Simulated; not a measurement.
# H₉MgNOSi₃: a spread of methods and bases

How do the results and run time of H₉MgNOSi₃ respond when the settings are drawn wide?

Program: an electronic-structure code, Gaussian basis. Level of theory: the settings change from run to run. These are calculated values, not measurements.

### 1 The relaxed structure

An earlier PBE0-D4 in a triple-zeta def2 set relaxation fixed the geometry.

SMILES `[SiH3][O][Mg][N]([SiH3])[SiH3]`, 15 atoms, charge 0, spin multiplicity 1.

Atoms are counted from 1 here; the program's logs count them from 0.

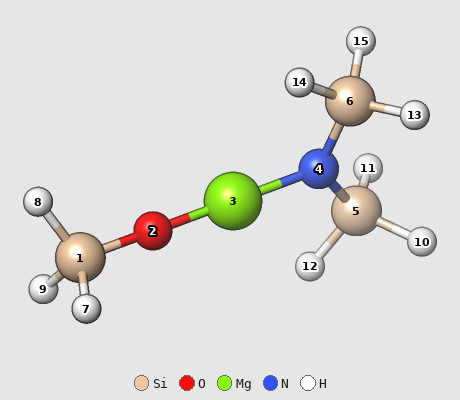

The structure; silicon light orange, oxygen red, magnesium green, nitrogen blue, hydrogen white; atoms are numbered from 1 in the order of the file.

### 2 HF/x2c-TZVPPall

Set apart from the defaults: atoms shaken by 0.08 Å, relativity set to none, high accuracy.

File in.yaml:

```yaml
crystal:
  periodic: [false, false, false]
  atoms:
    - {symbol: Si, position_ang: [-1.855790, -3.262153, 1.003023]}
    - {symbol: O, position_ang: [-1.143990, -2.065252, 0.784910]}
    - {symbol: Mg, position_ang: [-0.119366, -0.314582, 0.107439]}
    - {symbol: N, position_ang: [0.648523, 1.160393, -0.386754]}
    - {symbol: Si, position_ang: [2.204704, 1.301412, -0.309885]}
    - {symbol: Si, position_ang: [-0.407022, 2.637189, -1.045150]}
    - {symbol: H, position_ang: [-2.295954, -3.422718, 2.510089]}
    - {symbol: H, position_ang: [-3.009075, -3.562891, 0.323974]}
    - {symbol: H, position_ang: [-0.874664, -4.577084, 0.760764]}
    - {symbol: H, position_ang: [2.855541, 2.249594, 0.607881]}
    - {symbol: H, position_ang: [3.106313, 1.556677, -1.648354]}
    - {symbol: H, position_ang: [2.702165, -0.207183, 0.329133]}
    - {symbol: H, position_ang: [-0.332224, 3.787945, 0.016312]}
    - {symbol: H, position_ang: [-1.874208, 1.892442, -0.767423]}
    - {symbol: H, position_ang: [-0.116843, 2.982375, -2.265918]}
basis:
  gaussian: {orbitals: x2c-TZVPPall}
hamiltonian: {xc: {name: HF}, pseudopotentials: {relativity: none}}
accuracy: high
```

The run is started by

```sh
$ dft run in.yaml --threads 2 --pin off --events-out ev --progress --plain --max-ram 20480MiB --backend cuda --devices 0, --max-vram 18GiB
```

The log of the run:

```text
Functional definition: HF
  name "HF"
  cite "Fock, Z. Phys. 61, 126 (1930) doi:10.1007/BF01340294"
  parent pbe
  exchange = exact_x
  correlation = 0
6159 factors; integrals over basis functions are off by at most 1.3e-7 eV
mean field evaluation 1: about -32665.9924 eV, gradient 6.2e1 eV
mean field evaluation 2: about -32666.2931 eV, gradient 6.2e1 eV
mean field evaluation 4: about -32674.1075 eV, gradient 5.0e0 eV
mean field evaluation 8: about -32674.2203 eV, gradient 2.0e-1 eV
mean field evaluation 16: about -32674.2206 eV, gradient 9.7e-9 eV
mean field -32674.22061088 eV, -1200.7554600675 hartree, gradient 2.2e-8 eV, S^2 0.000000; 0 other end points of the search recorded, 0 dependent functions left out
reference -32674.22061088 eV, -1200.7554600675 hartree; 39, 39 occupied and 307, 307 virtual orbitals, 6159 factors
WARN: the results are in doubt because the basis set is contracted for relativity, which is off
Total energy: -32674.22061088 eV, -1200.7554600675 hartree
In doubt: the basis set is contracted for relativity, which is off
```

Run time: 9.6 s. Hardware: 1 × H100 (card shared with other runs) with 2 threads, shared host; peak host memory 1.4 GiB.

### 3 rPW86-PBE/def2-SVP

Set apart from the defaults: atoms shaken by 0.08 Å, finite nuclei.

File in.yaml:

```yaml
crystal:
  periodic: [false, false, false]
  atoms:
    - {symbol: Si, position_ang: [-1.809655, -3.272978, 0.895898]}
    - {symbol: O, position_ang: [-1.201954, -2.044385, 0.730310]}
    - {symbol: Mg, position_ang: [-0.147733, -0.500594, 0.181650]}
    - {symbol: N, position_ang: [0.599862, 1.127753, -0.283139]}
    - {symbol: Si, position_ang: [2.336009, 1.178072, -0.204859]}
    - {symbol: Si, position_ang: [-0.347220, 2.632423, -0.878492]}
    - {symbol: H, position_ang: [-2.123846, -3.499516, 2.506399]}
    - {symbol: H, position_ang: [-3.095477, -3.534666, 0.219007]}
    - {symbol: H, position_ang: [-0.936252, -4.568684, 0.734228]}
    - {symbol: H, position_ang: [2.894168, 2.227215, 0.596995]}
    - {symbol: H, position_ang: [2.972136, 1.487427, -1.547420]}
    - {symbol: H, position_ang: [2.865829, -0.206115, 0.146919]}
    - {symbol: H, position_ang: [-0.197251, 3.648206, -0.043826]}
    - {symbol: H, position_ang: [-1.707485, 1.915419, -0.780558]}
    - {symbol: H, position_ang: [-0.118342, 2.836388, -2.385178]}
basis:
  gaussian: {orbitals: def2-SVP, nuclear_model: gaussian}
hamiltonian: {xc: {name: rPW86-PBE}}
output: {forces: true}
```

The run is started by

```sh
$ dft run in.yaml --threads 2 --pin off --events-out ev --progress --plain --max-ram 20480MiB --backend cpu
```

The log of the run, shortened:

```text
Functional definition: rPW86-PBE
  name "rPW86-PBE"
  cite "Murray, Lee & Langreth, J. Chem. Theory Comput. 5, 2754 (2009) doi:10.1021/ct900365q"
  cite "Perdew, Burke & Ernzerhof, Phys. Rev. Lett. 77, 3865 (1996) doi:10.1103/PhysRevLett.77.3865"
  parent pbe
[...]
1604 factors; their error is unknown
[...]
mean field -32787.27013891 eV, -1204.9099535952 hartree, gradient 4.6e-5 eV, S^2 0.000000; 0 other end points of the search recorded, 0 dependent functions left out
[...]
reference -32787.27029425 eV, -1204.9099593035 hartree; 39, 39 occupied and 106, 106 virtual orbitals, 1604 factors
Total energy: -32787.27029425 eV, -1204.9099593035 hartree
Atom 0 at    -1.809655    -3.272978     0.895898 Å, force    -7.385883   -17.184059     5.193772 eV/Å
Atom 1 at    -1.201954    -2.044385     0.730310 Å, force     8.972271    17.342544    -3.351365 eV/Å
[...]
Atom 5 at    -0.347220     2.632423    -0.878492 Å, force    -0.477793    -6.337727    -2.584594 eV/Å
Atom 6 at    -2.123846    -3.499516     2.506399 Å, force    -0.015871     0.208592    -1.358988 eV/Å
Atom 7 at    -3.095477    -3.534666     0.219007 Å, force    -0.481641     0.010251    -0.510598 eV/Å
Atom 8 at    -0.936252    -4.568684     0.734228 Å, force    -0.255477     0.657099    -0.425083 eV/Å
Atom 9 at     2.894168     2.227215     0.596995 Å, force     0.473258     0.825927     1.177676 eV/Å
Atom 10 at     2.972136     1.487427    -1.547420 Å, force    -0.071237    -0.138056    -0.042576 eV/Å
Atom 11 at     2.865829    -0.206115     0.146919 Å, force    -0.149924     0.131477     0.244685 eV/Å
Atom 12 at    -0.197251     3.648206    -0.043826 Å, force     0.488925     3.584527     2.490839 eV/Å
Atom 13 at    -1.707485     1.915419    -0.780558 Å, force     0.033925     0.848546    -0.052306 eV/Å
Atom 14 at    -0.118342     2.836388    -2.385178 Å, force     0.087531     0.339490     0.667851 eV/Å
Dipole moment:     0.364656     0.924127    -0.344672 e Å
```

Run time: 9.5 s. Hardware: 2 threads, shared host.

Largest force 19.812 eV/Å, dipole 5.05 D.

### 4 wPBEh/def2-SVP

Set apart from the defaults: unrestricted orbitals, a grid of angular degree 23.

File in.yaml:

```yaml
crystal:
  periodic: [false, false, false]
  atoms:
    - {symbol: Si, position_ang: [-1.793498, -3.319764, 1.014642]}
    - {symbol: O, position_ang: [-1.052177, -1.948062, 0.602831]}
    - {symbol: Mg, position_ang: [-0.233399, -0.432568, 0.138935]}
    - {symbol: N, position_ang: [0.644635, 1.190406, -0.361420]}
    - {symbol: Si, position_ang: [2.352602, 1.206994, -0.263645]}
    - {symbol: Si, position_ang: [-0.357483, 2.483293, -0.862543]}
    - {symbol: H, position_ang: [-2.140789, -3.332679, 2.465870]}
    - {symbol: H, position_ang: [-3.059104, -3.502718, 0.245473]}
    - {symbol: H, position_ang: [-0.926800, -4.504637, 0.746810]}
    - {symbol: H, position_ang: [2.884876, 2.218922, 0.692839]}
    - {symbol: H, position_ang: [3.022822, 1.434988, -1.575531]}
    - {symbol: H, position_ang: [2.773240, -0.146023, 0.229073]}
    - {symbol: H, position_ang: [-0.246275, 3.693231, 0.001065]}
    - {symbol: H, position_ang: [-1.773136, 1.994284, -0.775388]}
    - {symbol: H, position_ang: [-0.117414, 2.913734, -2.269410]}
basis:
  gaussian: {orbitals: def2-SVP, final_grid: {core_spheres: 8, valence_spheres: 7, degree: 23}}
magnetization: {spin_polarized: true, initial_magnetization: 0}
hamiltonian: {xc: {name: wPBEh}}
```

Launched as before.

The log of the run, shortened:

```text
Functional definition: wPBEh
  name "wPBEh"
  cite "Heyd, Scuseria & Ernzerhof, J. Chem. Phys. 118, 8207 (2003) doi:10.1063/1.1564060"
  cite "Krukau, Vydrov, Izmaylov & Scuseria, J. Chem. Phys. 125, 224106 (2006) doi:10.1063/1.2404663"
  cite "Heyd & Scuseria, J. Chem. Phys. 120, 7274 (2004) doi:10.1063/1.1668634"
  cite "Ernzerhof & Perdew, J. Chem. Phys. 109, 3313 (1998) doi:10.1063/1.476928"
  cite "Perdew, Burke & Ernzerhof, Phys. Rev. Lett. 77, 3865 (1996) doi:10.1103/PhysRevLett.77.3865"
  parent pbe
[...]
1372 factors; integrals over basis functions are off by at most 1.1e-3 eV
147 factors; integrals over basis functions are off by at most 9.3e-7 eV
[...]
mean field -32737.49674867 eV, -1203.0808152414 hartree, gradient 2.5e-5 eV, S^2 0.000000; 0 other end points of the search recorded, 0 dependent functions left out
reference -32737.49679294 eV, -1203.0808168682 hartree; 39, 39 occupied and 106, 106 virtual orbitals, 1372 factors
Total energy: -32737.49679294 eV, -1203.0808168682 hartree
```

Wall time 4.8 s (2 threads, shared host).

⟨S²⟩ 0.000.

### 5 HF/aug-cc-pVTZ

in.yaml: that of step 4 with these lines changed.

```diff
@@ -19,4 +19,3 @@
 basis:
-  gaussian: {orbitals: def2-SVP, final_grid: {core_spheres: 8, valence_spheres: 7, degree: 23}}
-magnetization: {spin_polarized: true, initial_magnetization: 0}
-hamiltonian: {xc: {name: wPBEh}}
+  gaussian: {orbitals: aug-cc-pVTZ}
+hamiltonian: {xc: {name: HF}}
```

The run is started by

```sh
$ dft run in.yaml --threads 2 --pin off --events-out ev --progress --plain --max-ram 20480MiB --backend cuda --devices 0, --max-vram 18GiB
```

The log of the run:

```text
Functional definition: HF
  name "HF"
  cite "Fock, Z. Phys. 61, 126 (1930) doi:10.1007/BF01340294"
  parent pbe
  exchange = exact_x
  correlation = 0
2829 factors; their error is unknown
mean field evaluation 1: about -32678.4384 eV, gradient 6.1e1 eV
mean field evaluation 2: about -32682.5745 eV, gradient 4.4e1 eV
mean field evaluation 4: about -32686.2975 eV, gradient 6.9e-1 eV
mean field evaluation 8: about -32686.3014 eV, gradient 3.5e-2 eV
mean field -32687.19008694 eV, -1201.2320795218 hartree, gradient 2.5e-5 eV, S^2 0.000000; 0 other end points of the search recorded, 0 dependent functions left out
reference -32687.19008694 eV, -1201.2320795218 hartree; 39, 39 occupied and 460, 460 virtual orbitals, 2829 factors
Total energy: -32687.19008694 eV, -1201.2320795218 hartree
```

It took 2.4 s on 1 × H100 (card shared with other runs) with 2 threads, shared host; peak host memory 1.1 GiB.

### 6 revPBE/def2-SVPD

Options: multiplicity 3, atoms shaken by 0.03 Å, D4 dispersion, high accuracy.

File in.yaml:

```yaml
crystal:
  periodic: [false, false, false]
  atoms:
    - {symbol: Si, position_ang: [-1.829118, -3.303607, 1.002332]}
    - {symbol: O, position_ang: [-0.998837, -1.899343, 0.607221]}
    - {symbol: Mg, position_ang: [-0.275648, -0.453570, 0.147829]}
    - {symbol: N, position_ang: [0.666817, 1.191673, -0.333093]}
    - {symbol: Si, position_ang: [2.359608, 1.218793, -0.235605]}
    - {symbol: Si, position_ang: [-0.344119, 2.515560, -0.874053]}
    - {symbol: H, position_ang: [-2.131476, -3.285261, 2.453175]}
    - {symbol: H, position_ang: [-3.108344, -3.488027, 0.252712]}
    - {symbol: H, position_ang: [-0.931837, -4.512796, 0.745652]}
    - {symbol: H, position_ang: [2.832527, 2.202575, 0.721090]}
    - {symbol: H, position_ang: [3.049725, 1.460827, -1.623241]}
    - {symbol: H, position_ang: [2.780803, -0.176123, 0.135269]}
    - {symbol: H, position_ang: [-0.261599, 3.679780, -0.024838]}
    - {symbol: H, position_ang: [-1.779461, 1.983583, -0.785754]}
    - {symbol: H, position_ang: [-0.128664, 2.889598, -2.252189]}
basis:
  gaussian: {orbitals: def2-SVPD}
magnetization: {spin_polarized: true, initial_magnetization: 2}
hamiltonian: {xc: {name: revPBE}, dispersion: d4}
accuracy: high
```

The run is started by

```sh
$ dft run in.yaml --threads 2 --pin off --events-out ev --progress --plain --max-ram 20480MiB --backend cpu
```

The log of the run, shortened:

```text
Functional definition: revPBE
  name "revPBE"
  cite "Zhang & Yang, Phys. Rev. Lett. 80, 890 (1998) doi:10.1103/PhysRevLett.80.890"
  cite "Perdew, Burke & Ernzerhof, Phys. Rev. Lett. 77, 3865 (1996) doi:10.1103/PhysRevLett.77.3865"
[...]
4168 factors; integrals over basis functions are off by at most 2.4e-8 eV
[...]
mean field -32740.87769266 eV, -1203.2050626413 hartree, gradient 3.9e-8 eV, S^2 2.003363; 8 other end points of the search recorded, 0 dependent functions left out
reference -32740.87770352 eV, -1203.2050630404 hartree; 40, 38 occupied and 168, 170 virtual orbitals, 4168 factors
Total energy: -32741.89011021 eV, -1203.2422683000 hartree
```

It took 88 s on 2 threads, shared host; peak memory 1.5 GiB.

⟨S²⟩ 2.003.

[end of part 1 of 2]

Hardware for the timed runs behind this: 2 threads (processor not recorded), plus one NVIDIA H100 GPU for 2 of the runs. Some GPUs were shared, and the program was a development build.
